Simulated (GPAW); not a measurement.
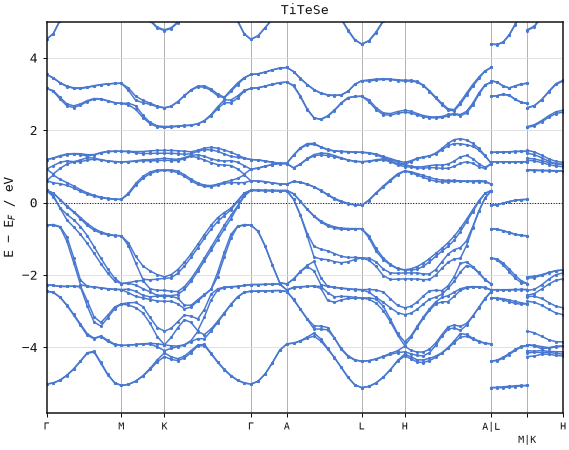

Band structure. Energies are counted from the Fermi level.

System: TiTeSe, space group P3m1 (No. 156), 3 atoms in the cell.

Space group P3m1 (No. 156). a = 3.685 Å, b = 3.685 Å, c = 6.635 Å, α = 90.00°, β = 90.00°, γ = 120.00°
| atom | site | symmetry | x | y | z |
| --- | --- | --- | --- | --- | --- |
| Te | 1c | 3m. | 0.6667 | 0.3333 | 0.2517 |
| Se | 1b | 3m. | 0.3333 | 0.6667 | 0.7696 |
| Ti | 1a | 3m. | 0.0000 | 0.0000 | 0.9787 |

Computed with GPAW: PBEsol, PAW data sets generated in the run's folder for this functional, spin-orbit coupling, no magnetisation, 8×8×4 k mesh, 600 eV cutoff, Fermi-Dirac smearing of 0.05 eV.

**Is there a gap at the Fermi level?**

A metal: bands cross the Fermi level along this path.

**By band count a gap could open at this filling. What closes it?**

The last band that the electron count would fill rises to 0.34 eV above the Fermi level at Γ, leaving holes there, and the next band dips to 0.08 eV below it at L, holding electrons: an overlap of 0.42 eV.

Spin-orbit coupling was added after a scalar SCF, so levels and gaps hold it while energy, forces, pressure and moments don't. This program's spin-orbit splittings come out too wide for heavy elements. The cell comes from a database of computed structures, and whether it is the stable form of this composition wasn't checked. Bands are joined in order of energy, so crossings between the computed points show as kinks or gaps.

Timing: the PBEsol band structure behind this (3 atoms in its input) took 4.9 min of wall time on one thread of Intel Xeon at 2.5 GHz (Skylake/Cascade Lake). The host was shared with other jobs.
